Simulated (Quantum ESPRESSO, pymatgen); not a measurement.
# The cell of Pd by six functionals, against the measured one

Pd in the cubic space group Fm3̄m, a = 3.900 Å, as measured (Physical Review, Serie 3. B - Condensed Matter 48, 11685 (1993)). The cell and the atoms were relaxed at zero pressure with six functionals in Quantum ESPRESSO.

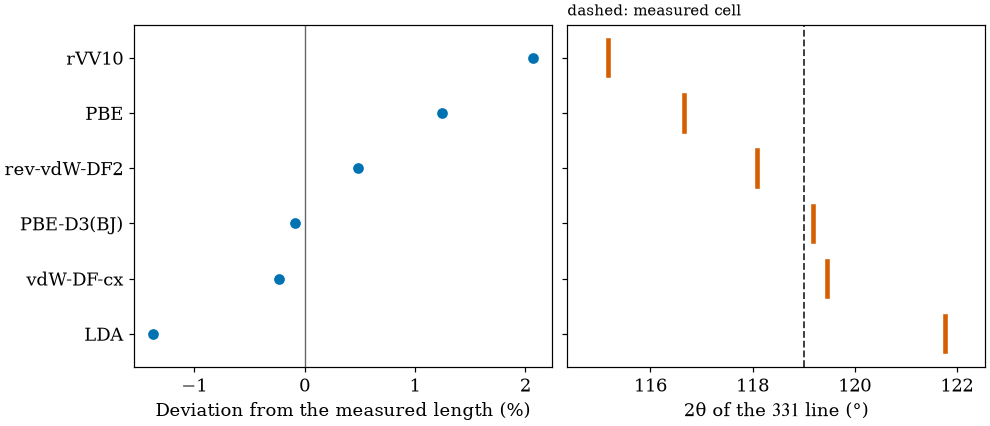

PBE-D3(BJ) comes closest to the measured volume (−0.3 %); LDA gives the smallest cell (−4.1 %) and rVV10 the largest (+6.3 %). The dispersion correction in PBE-D3(BJ) makes the cell's volume 3.9 % smaller than with PBE alone. In a powder pattern that matters: with Cu Kα radiation (1.5418 Å) the (331) line stands at 119.00° for the measured cell and between 115.16° and 121.77° for the computed ones, a smaller cell giving the larger angle. The computed cells leave out thermal expansion and zero-point motion, which usually make a real cell slightly larger; the temperature of the measurement isn't recorded.

```
 functional  a (Å)  volume (%)
   measured  3.900            
        LDA  3.846        −4.1
  vdW-DF-cx  3.891        −0.7
 PBE-D3(BJ)  3.897        −0.3
rev-vdW-DF2  3.919        +1.4
        PBE  3.949        +3.8
      rVV10  3.981        +6.3
```

Measured cost of the runs behind these results (Pd), on shared hosts:

| program | run | level | atoms | k-mesh | cutoff | hardware | wall time |
| --- | --- | --- | --- | --- | --- | --- | --- |
| pymatgen | X-ray powder pattern | – | – | – | – | 4 threads of Arm Neoverse N1 | 2.9 s |
| Quantum ESPRESSO's pw.x | cell relaxation | PBE | 1 | 14×14×14 | 544.2 eV | 4 MPI ranks of Arm Neoverse N1 | 17 s |
| Quantum ESPRESSO's pw.x | cell relaxation | LDA | 1 | 14×14×14 | 544.2 eV | 4 MPI ranks of Arm Neoverse N1 | 15 s |
| Quantum ESPRESSO's pw.x | cell relaxation | PBE-D3(BJ) | 1 | 14×14×14 | 544.2 eV | 4 MPI ranks of Arm Neoverse N1 | 12 s |
| Quantum ESPRESSO's pw.x | cell relaxation | vdW-DF-cx | 1 | 14×14×14 | 544.2 eV | 4 MPI ranks of Arm Neoverse N1 | 45 s |
| Quantum ESPRESSO's pw.x | cell relaxation | rVV10 | 1 | 14×14×14 | 544.2 eV | 4 MPI ranks of Arm Neoverse N1 | 21 s |
| Quantum ESPRESSO's pw.x | cell relaxation | rev-vdW-DF2 | 1 | 14×14×14 | 544.2 eV | 4 MPI ranks of Arm Neoverse N1 | 48 s |

[This study's Quantum ESPRESSO runs used version 7.5.]
